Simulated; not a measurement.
# Spin–orbit coupling in the absorption of AgBr

AgBr in the cubic space group Fm3̄m, a = 5.740 Å. Both runs use PBE on 8 × 8 × 8 k-points, from independent transitions between the bands; one adds spin–orbit coupling. The plot shows ε₂.

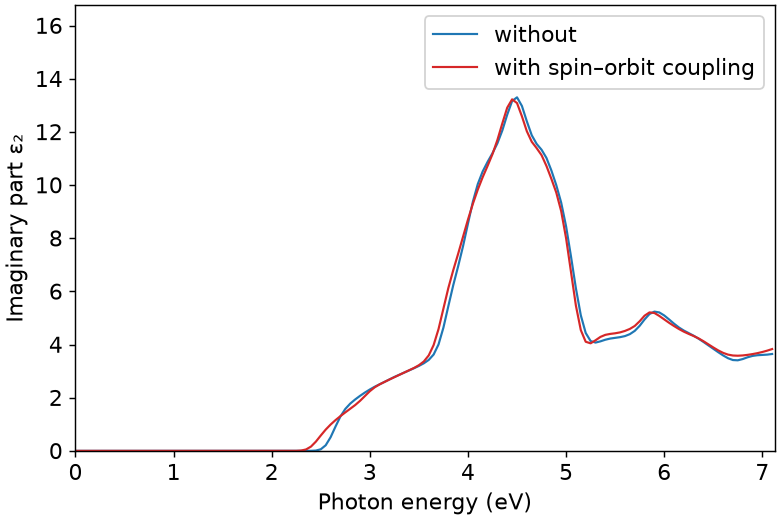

| run | smallest vertical gap (eV) | ε∞ | one peak of ε₂ (eV) |
| --- | --- | --- | --- |
| without | 2.61 | 6.41 | 4.5 |
| with spin–orbit coupling | 2.43 | 6.44 | 4.5 |

The coupling changes the smallest vertical gap by −0.18 eV. In the range drawn the two curves lie at most 5 % of the tallest peak apart. Small bumps can be left over from the k-mesh. Excitons are missing, so measured absorption is stronger near its onset. Local fields are left out. The smallest gap of all, 0.75 eV on the mesh, is indirect; the weak absorption that sets in there needs phonons and is missing here. PBE as a rule gives too small a gap.

Unless a measurement is named, the values are calculated.

Run times and hardware (SCF and optical response, AgBr, 2 atoms, k-mesh 7×7×7, cutoff 420 eV, dense mesh 8×8×8), all on 4 threads of Intel Xeon Platinum 8375C at 2.90GHz (Ice Lake), shared host:

| level | wall time |
| --- | --- |
| PBE | 4.3 s |
| PBE, spin-orbit | 24 s |
